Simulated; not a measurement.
# Si: scans of the energy surface, part 2 of 3

This session takes Si and sets out to freeze in mode 7 at growing amplitude and map the energy of atom 1 (Si) over a plane.

DFT PBE, scalar-relativistic, plane waves, PAW. Earlier steps stand in the parts before.

### 11 Changed: basis.precision f64, eigensolver.kind davidson

File input.yaml:

```yaml
crystal:
  lattice:
    - [0.0, -2.7348811941, -2.7348811941]
    - [-2.7348811941, 0.0, -2.7348811941]
    - [2.7348811941, 2.7348811941, -5.4697623882]
  atoms:
    - { symbol: Si, position: [0.7434029158, 0.7434029158, 0.7697912026] }
    - { symbol: Si, position: [0.2565970842, 0.2565970842, 0.2302087974] }
    - { symbol: Si, position: [0.3684029158, 0.3684029158, 0.8947912026] }
    - { symbol: Si, position: [0.8815970842, 0.8815970842, 0.3552087974] }
basis:
  ecutwfc: 420
  precision: f64
kpoints:
  mp_grid: { grid: [12, 12, 8] }
hamiltonian:
  xc: pbe
scf:
  occupations: { method: gaussian, width: 0.05 }
  eigensolver: { kind: davidson }
output:
  forces: true
  eigenvalues: true
  stress: true
```

On the command line:

```
dft run input.yaml --threads 2 --pin off --max-ram 5120MiB --backend cpu --events-out ev --progress --plain --runs-dir out
```

The log of the run, shortened:

```text
Warning: crystal.symmetry: narrowed to the stabiliser of the k-point mesh — unitary ops 12 → 4; excluded 8 operations that carry a point of the 12×12×8 mesh (shift [0, 0, 0]) off the mesh (the run samples exactly the mesh kpoints.mp_grid names, as under crystal.symmetry.detect: false, and [...]
Warning: RAYON_NUM_THREADS=2 ignored (pool sized by the plan → 2); use --threads N
[...]
Pseudopotentials: kind: paw
Pseudopotential: Si, paw, valence charge 4, recommended cutoff 420 eV (normal), Si.paw
Functional definition: PBE
[...]
Crystal: 4 atoms, lattice volume = 81.823 Å³
[...]
Fermi energy:    6.199898 eV
[...]
--- Forces (eV/Å), atoms counted from 1 ---
  atom   1  Si    -0.77315040    -0.77315040     0.77315433
  atom   2  Si     1.93665665     1.93665665    -1.93665265
  atom   3  Si    -1.93665665    -1.93665665     1.93665265
  atom   4  Si     0.77315040     0.77315040    -0.77315433
[...]
--- Stress (GPa, compression-positive) ---
        2.721453       2.561927      -2.561937
        2.561927       2.721453      -2.561937
       -2.561937      -2.561937       2.721508
  P = ⅓ Tr σ = 2.7215 GPa (27.215 kbar)
--- Band table (eV; the first three rows and the last of 320) ---
  k-point 0: bands = ["-5.9822", "-3.5261", "-0.8529", "4.6789", "4.6789", "5.8691", "5.9789", "5.9789", "7.5499", "8.5177", "8.5328"]
[...]
```

Run time: 18 s. Hardware: 2 threads of Intel Xeon at 2.70GHz, shared host; peak memory 0.48 GiB.

```tsv
run	ending	energy change	pressure (GPa)	gap (eV)	force (eV/Å)	cycles	time
step 10	converged	0	2.7	0.44	3.35	6	13 s
variant	converged	0.0 meV/atom	2.7	0.44	3.35	9	18 s
```

With the changed arithmetic precision and solver the energy agrees within 0.5 meV/atom. Cost: 9 SCF cycles against 6, 18 s against 13 s.

### 12 Point x = 0.075 Å

File input.yaml:

```yaml
crystal:
  lattice:
    - [0.0, -2.7348811941, -2.7348811941]
    - [-2.7348811941, 0.0, -2.7348811941]
    - [2.7348811941, 2.7348811941, -5.4697623882]
  atoms:
    - { symbol: Si, position: [0.7460417495, 0.7460417495, 0.7618747215] }
    - { symbol: Si, position: [0.2539582505, 0.2539582505, 0.2381252785] }
    - { symbol: Si, position: [0.3710417495, 0.3710417495, 0.8868747215] }
    - { symbol: Si, position: [0.8789582505, 0.8789582505, 0.3631252785] }
basis:
  ecutwfc: 420
kpoints:
  mp_grid: { grid: [12, 12, 8] }
hamiltonian:
  xc: pbe
scf:
  occupations: { method: gaussian, width: 0.05 }
output:
  forces: true
  stress: true
  eigenvalues: true
```

On the command line:

```
dft run input.yaml --threads 2 --pin off --max-ram 5120MiB --backend cpu --events-out ev --progress --plain --runs-dir out
```

The log of the run, shortened:

```text
Warning: crystal.symmetry: narrowed to the stabiliser of the k-point mesh — unitary ops 12 → 4; excluded 8 operations that carry a point of the 12×12×8 mesh (shift [0, 0, 0]) off the mesh (the run samples exactly the mesh kpoints.mp_grid names, as under crystal.symmetry.detect: false, and [...]
Warning: RAYON_NUM_THREADS=2 ignored (pool sized by the plan → 2); use --threads N
[...]
[... 3 set-up lines as earlier in the session ...]
[...]
Crystal: 4 atoms, lattice volume = 81.823 Å³
[...]
--- Forces (eV/Å), atoms counted from 1 ---
  atom   1  Si    -0.54683795    -0.54683795     0.54684466
  atom   2  Si     0.94976947     0.94976947    -0.94976000
  atom   3  Si    -0.94976947    -0.94976947     0.94976000
  atom   4  Si     0.54683795     0.54683795    -0.54684466
[...]
--- Stress (GPa, compression-positive) ---
        0.972175       0.900153      -0.900161
        0.900153       0.972175      -0.900161
       -0.900161      -0.900161       0.972208
  P = ⅓ Tr σ = 0.9722 GPa (9.722 kbar)
--- Band table (eV; the first three rows and the last of 320) ---
  k-point 0: bands = ["-5.8724", "-3.5302", "-0.8598", "4.7730", "4.7730", "5.9534", "5.9959", "5.9959", "7.4977", "8.5430", "8.5482", "8.5482"]
[...]
```

Wall time 11 s (2 threads of Intel Xeon at 2.70GHz, shared host); peak memory 0.57 GiB.

### 13 Point x = 0.025 Å

File input.yaml:

```yaml
crystal:
  lattice:
    - [0.0, -2.7348811941, -2.7348811941]
    - [-2.7348811941, 0.0, -2.7348811941]
    - [2.7348811941, 2.7348811941, -5.4697623882]
  atoms:
    - { symbol: Si, position: [0.7486805832, 0.7486805832, 0.7539582405] }
    - { symbol: Si, position: [0.2513194168, 0.2513194168, 0.2460417595] }
    - { symbol: Si, position: [0.3736805832, 0.3736805832, 0.8789582405] }
    - { symbol: Si, position: [0.8763194168, 0.8763194168, 0.3710417595] }
basis:
  ecutwfc: 420
kpoints:
  mp_grid: { grid: [12, 12, 8] }
hamiltonian:
  xc: pbe
scf:
  occupations: { method: gaussian, width: 0.05 }
output:
  forces: true
  stress: true
  eigenvalues: true
```

On the command line:

```
dft run input.yaml --threads 2 --pin off --max-ram 5120MiB --backend cpu --events-out ev --progress --plain --runs-dir out
```

The log of the run, shortened:

```text
Warning: crystal.symmetry: narrowed to the stabiliser of the k-point mesh — unitary ops 12 → 4; excluded 8 operations that carry a point of the 12×12×8 mesh (shift [0, 0, 0]) off the mesh (the run samples exactly the mesh kpoints.mp_grid names, as under crystal.symmetry.detect: false, and [...]
Warning: RAYON_NUM_THREADS=2 ignored (pool sized by the plan → 2); use --threads N
[...]
[... 3 set-up lines as earlier in the session ...]
[...]
Crystal: 4 atoms, lattice volume = 81.823 Å³
[...]
--- Forces (eV/Å), atoms counted from 1 ---
  atom   1  Si    -0.21698141    -0.21698141     0.21699010
  atom   2  Si     0.26103493     0.26103493    -0.26102532
  atom   3  Si    -0.26103493    -0.26103493     0.26102532
  atom   4  Si     0.21698141     0.21698141    -0.21699010
[...]
--- Stress (GPa, compression-positive) ---
        0.127226       0.098419      -0.098410
        0.098419       0.127226      -0.098410
       -0.098410      -0.098410       0.127250
  P = ⅓ Tr σ = 0.1272 GPa (1.272 kbar)
--- Band table (eV; the first three rows and the last of 320) ---
  k-point 0: bands = ["-5.8164", "-3.5321", "-0.8628", "4.8199", "4.8199", "5.9994", "6.0043", "6.0043", "7.4690", "8.5558", "8.5563", "8.5563"]
[...]
```

Run time: 12 s. Hardware: 2 threads of Intel Xeon at 2.70GHz, shared host; peak memory 0.57 GiB.

### 14 Variant: symmetry.detect false, mp_grid.shift [0.5, 0.5, 0.5], lower_state_search off

input.yaml, as its differences from that of step 13:

```diff
@@ -10,2 +10,3 @@
     - { symbol: Si, position: [0.8763194168, 0.8763194168, 0.3710417595] }
+  symmetry: { detect: false }
 basis:
@@ -13,3 +14,3 @@
 kpoints:
-  mp_grid: { grid: [12, 12, 8] }
+  mp_grid: { grid: [12, 12, 8], shift: [0.5, 0.5, 0.5] }
 hamiltonian:
@@ -18,5 +19,6 @@
   occupations: { method: gaussian, width: 0.05 }
+  lower_state_search: "off"
 output:
   forces: true
+  eigenvalues: true
   stress: true
-  eigenvalues: true
```

On the command line:

```
dft run input.yaml --threads 2 --pin off --max-ram 5120MiB --backend cpu --events-out ev --progress --plain --runs-dir out
```

The log of the run, shortened:

```text
Warning: RAYON_NUM_THREADS=2 ignored (pool sized by the plan → 2); use --threads N
[...]
[... 3 set-up lines as earlier in the session ...]
[...]
Crystal: 4 atoms, lattice volume = 81.823 Å³
Basis set: ecut = 420 eV, 1617 PW (Γ), exchange–correlation on 54×54×90 points (8 copies of the dense FFT grid, shifted against one another)
[...]
  atom   3  Si    -0.26084443    -0.26084441     0.26103636
  atom   4  Si     0.21715508     0.21715511    -0.21696733
[...]
--- Stress (GPa, compression-positive) ---
        0.128556       0.098379      -0.099291
        0.098379       0.128556      -0.099291
       -0.099291      -0.099291       0.125863
  P = ⅓ Tr σ = 0.1277 GPa (1.277 kbar)
--- Band table (eV; the first three rows and the last of 576) ---
  k-point 0: bands = ["-5.7927", "-3.5288", "-0.8291", "4.6257", "4.7992", "5.8166", "5.9100", "5.9225", "7.6365", "8.5050", "8.6757", "8.6790"]
[...]
```

Wall time 42 s (2 threads of Intel Xeon at 2.70GHz, shared host); peak memory 0.92 GiB.

```tsv
run	ending	energy change	pressure (GPa)	gap (eV)	force (eV/Å)	cycles	time
step 13	converged	0	0.1	0.62	0.45	6	12 s
variant	converged	-0.1 meV/atom	0.1	0.67	0.45	6	42 s
```

Changing the use of symmetry, k-point mesh and search for lower states moves the energy by -0.1 meV/atom, and the gap on the mesh goes from 0.62 to 0.67 eV. A gap read on a mesh depends on which points the mesh holds, and a coarse mesh shifts the density too. Cost: 42 s against 12 s.

### 15 All points together

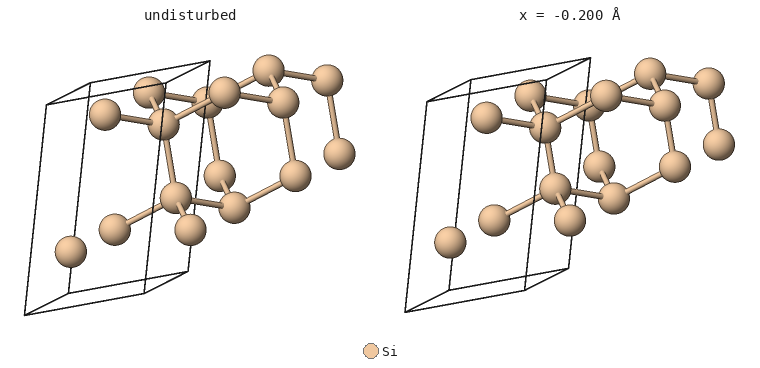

The undisturbed cell and the costliest point of the scan, at one scale, with neighbouring cells.

Collected from the runs (energy zero: the undisturbed cell):

```tsv
x (Å)	ΔE (meV/cell)	force along the mode (eV/Å)	pressure (GPa)	gap on the mesh (eV)
-0.200	1559.3	18.151	7.3	0.16
-0.100	343.9	7.170	1.7	0.52
0.000	0.0	0.000	0.0	0.63
0.025	20.6	-1.656	0.1	0.62
0.050	83.2	-3.366	0.4	0.60
0.075	189.8	-5.184	1.0	0.56
0.125	550.3	-9.387	2.7	0.44
0.150	815.7	-11.903	4.0	0.35
0.175	1148.6	-14.795	5.5	0.26
```

Not run, since symmetry makes them alike: 0.200 repeats -0.200, -0.150 repeats 0.150, 0.100 repeats -0.100, -0.050 repeats 0.050. Energy, pressure and gap are the same there.

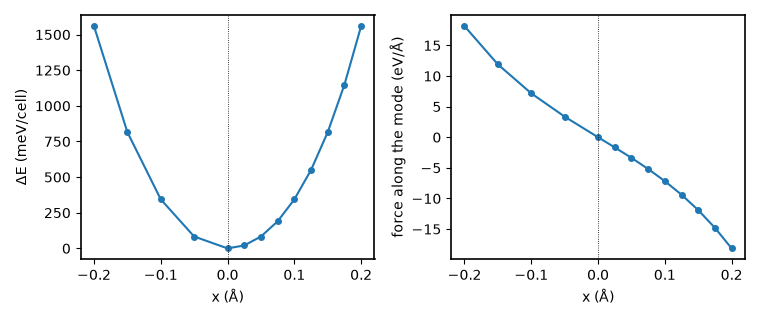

ΔE and force along the mode along the scan; points alike by symmetry are filled in.

### 16 The reference cell

The reference gives a free energy of -1271.6165 eV, pressure 0.03 GPa, largest force 0.000 eV/Å and gap on the mesh 0.65 eV. It was computed beforehand with the settings of the runs below.

### 17 The scan: one atom moved over a plane

Atom 1 (Si) is moved by p along (1.000, 0.000, 0.000) and q along (0.000, 0.000, 1.000) (Å), all else fixed; its images in the other cells move with it. Points alike by symmetry are run once.

### 18 p = -0.450, q = -0.450

File input.yaml:

```yaml
crystal:
  lattice:
    - [0.0, 2.7348811941, 2.7348811941]
    - [2.7348811941, 0.0, 2.7348811941]
    - [2.7348811941, 2.7348811941, 0.0]
  atoms:
    - { symbol: Si, position: [0.5, 0.3354590316, 0.5] }
    - { symbol: Si, position: [0.75, 0.75, 0.75] }
basis:
  ecutwfc: 420
kpoints:
  mp_grid: { grid: [8, 8, 8] }
hamiltonian:
  xc: pbe
scf:
  occupations: { method: gaussian, width: 0.05 }
output:
  forces: true
  stress: true
  eigenvalues: true
```

On the command line:

```
dft run input.yaml --threads 2 --pin off --max-ram 5120MiB --backend cpu --events-out ev --progress --plain --runs-dir out
```

The log of the run, shortened:

```text
Warning: RAYON_NUM_THREADS=2 ignored (pool sized by the plan → 2); use --threads N
[...]
[... 3 set-up lines as earlier in the session ...]
[...]
Crystal: 2 atoms, lattice volume = 40.911 Å³
Basis set: ecut = 420 eV, 821 PW (Γ), exchange–correlation on 54×54×54 points (8 copies of the dense FFT grid, shifted against one another)
[...]
--- Forces (eV/Å), atoms counted from 1 ---
  atom   1  Si     5.75489281    -7.35894900     5.75489281
  atom   2  Si    -5.75489281     7.35894900    -5.75489281
[...]
--- Stress (GPa, compression-positive) ---
        9.039852     -22.874488      14.872088
      -22.874489      28.641541     -22.874489
       14.872088     -22.874488       9.039852
  P = ⅓ Tr σ = 15.5737 GPa (155.737 kbar)
--- Band table (eV; the first three rows and the last of 150) ---
  k-point 0: bands = ["-6.1699", "3.6891", "6.3989", "6.7621", "7.3727", "8.5821", "9.0229", "10.2336"]
[...]
```

Run time: 2.2 s. Hardware: 2 threads of Intel Xeon at 2.70GHz, shared host; peak memory 0.36 GiB.

### 19 Point p = -0.450, q = 0.000

input.yaml, as its differences from that of step 18:

```diff
@@ -6,3 +6,3 @@
   atoms:
-    - { symbol: Si, position: [0.5, 0.3354590316, 0.5] }
+    - { symbol: Si, position: [0.5822704842, 0.4177295158, 0.4177295158] }
     - { symbol: Si, position: [0.75, 0.75, 0.75] }
```

On the command line:

```
dft run input.yaml --threads 2 --pin off --max-ram 5120MiB --backend cpu --events-out ev --progress --plain --runs-dir out
```

The log of the run, shortened:

```text
Warning: RAYON_NUM_THREADS=2 ignored (pool sized by the plan → 2); use --threads N
[...]
[... 3 set-up lines as earlier in the session ...]
[...]
Crystal: 2 atoms, lattice volume = 40.911 Å³
Basis set: ecut = 420 eV, 821 PW (Γ), exchange–correlation on 54×54×54 points (8 copies of the dense FFT grid, shifted against one another)
[...]
--- Forces (eV/Å), atoms counted from 1 ---
  atom   1  Si     4.59996104    -0.00000000    -0.00000000
  atom   2  Si    -4.59996104     0.00000000    -0.00000000
[...]
--- Stress (GPa, compression-positive) ---
       -1.553565       0.000000      -0.000000
        0.000000       9.935761     -18.621184
       -0.000000     -18.621184       9.935761
  P = ⅓ Tr σ = 6.1060 GPa (61.060 kbar)
--- Band table (eV; the first three rows and the last of 95) ---
  k-point 0: bands = ["-6.0210", "3.9835", "6.4574", "7.2920", "7.9554", "8.0590", "8.8486", "9.6473"]
[...]
```

It took 1.5 s on 2 threads of Intel Xeon at 2.70GHz, shared host; peak memory 0.34 GiB.

### 20 Changing settings: ecutwfc 300 eV, preconditioner ldos

input.yaml, as its differences from that of step 19:

```diff
@@ -9,3 +9,3 @@
 basis:
-  ecutwfc: 420
+  ecutwfc: "300 eV"
 kpoints:
@@ -16,5 +16,6 @@
   occupations: { method: gaussian, width: 0.05 }
+  mixing: { preconditioner: ldos }
 output:
   forces: true
+  eigenvalues: true
   stress: true
-  eigenvalues: true
```

On the command line:

```
dft run input.yaml --threads 2 --pin off --max-ram 5120MiB --backend cpu --events-out ev --progress --plain --runs-dir out
```

The log of the run, shortened:

```text
Warning: basis.ecutwfc = 300 eV is below the records' recommended 420 eV, and the density's cutoff is lower with it unless basis.ecutrho_ratio is high enough to keep the records' density cutoff: compare with a run at a higher cutoff
Warning: RAYON_NUM_THREADS=2 ignored (pool sized by the plan → 2); use --threads N
[...]
[... 3 set-up lines as earlier in the session ...]
[...]
Crystal: 2 atoms, lattice volume = 40.911 Å³
[...]
E sigma→0 (E₀):  -1270.423212 eV
Entropy (-TS):   -0.001187 eV (-0.593 meV/atom)
Fermi energy:    6.387747 eV
[...]
--- Forces (eV/Å), atoms counted from 1 ---
  atom   1  Si     4.59797043    -0.00000000     0.00000000
  atom   2  Si    -4.59797043     0.00000000     0.00000000
[...]
--- Stress (GPa, compression-positive) ---
       -1.344451       0.000000      -0.000000
        0.000000      10.166412     -18.668833
       -0.000000     -18.668833      10.166412
  P = ⅓ Tr σ = 6.3295 GPa (63.295 kbar)
--- Band table (eV; the first three rows and the last of 95) ---
  k-point 0: bands = ["-6.0211", "3.9862", "6.4607", "7.2949", "7.9589", "8.0622", "8.8490", "9.6511"]
[...]
```

Run time: 0.98 s. Hardware: 2 threads of Intel Xeon at 2.70GHz, shared host; peak memory 0.31 GiB.

```tsv
run	ending	energy change	pressure (GPa)	gap (eV)	force (eV/Å)	cycles	time
step 19	converged	0	6.1	0.00	4.60	6	1.5 s
variant	converged	+17.2 meV/atom	6.3	0.00	4.60	6	0.98 s
```

Changing the cutoff and mixing moves the energy by +17.2 meV/atom. The lower cutoff gives the higher energy: the smaller basis describes the state less well. The log warns that the cutoff is under what these potentials recommend, so the shift is basis error. Cost: 0.98 s against 1.5 s. These settings are too coarse to quote as the system's properties.

### 21 p = -0.450, q = -0.225

input.yaml, as its differences from that of step 19:

```diff
@@ -6,3 +6,3 @@
   atoms:
-    - { symbol: Si, position: [0.5822704842, 0.4177295158, 0.4177295158] }
+    - { symbol: Si, position: [0.5411352421, 0.3765942737, 0.4588647579] }
     - { symbol: Si, position: [0.75, 0.75, 0.75] }
```

On the command line:

```
dft run input.yaml --threads 2 --pin off --max-ram 5120MiB --backend cpu --events-out ev --progress --plain --runs-dir out
```

The log of the run, shortened:

```text
Warning: RAYON_NUM_THREADS=2 ignored (pool sized by the plan → 2); use --threads N
[...]
[... 3 set-up lines as earlier in the session ...]
[...]
Crystal: 2 atoms, lattice volume = 40.911 Å³
Basis set: ecut = 420 eV, 821 PW (Γ), exchange–correlation on 54×54×54 points (8 copies of the dense FFT grid, shifted against one another)
[...]
--- Forces (eV/Å), atoms counted from 1 ---
  atom   1  Si     4.80340111    -3.53869279     3.14139381
  atom   2  Si    -4.80340111     3.53869279    -3.14139381
[...]
--- Stress (GPa, compression-positive) ---
        0.965462     -10.740202       7.880900
      -10.740202      14.608741     -19.882891
        7.880901     -19.882892       9.915710
  P = ⅓ Tr σ = 8.4966 GPa (84.966 kbar)
--- Band table (eV; the first three rows and the last of 260) ---
  k-point 0: bands = ["-6.0680", "3.9158", "6.3615", "7.1271", "7.7731", "8.3482", "8.7676", "9.8354"]
[...]
```

Run time: 3.6 s. Hardware: 2 threads of Intel Xeon at 2.70GHz, shared host; peak memory 0.39 GiB.

(Part 2 of 3 ends here.)
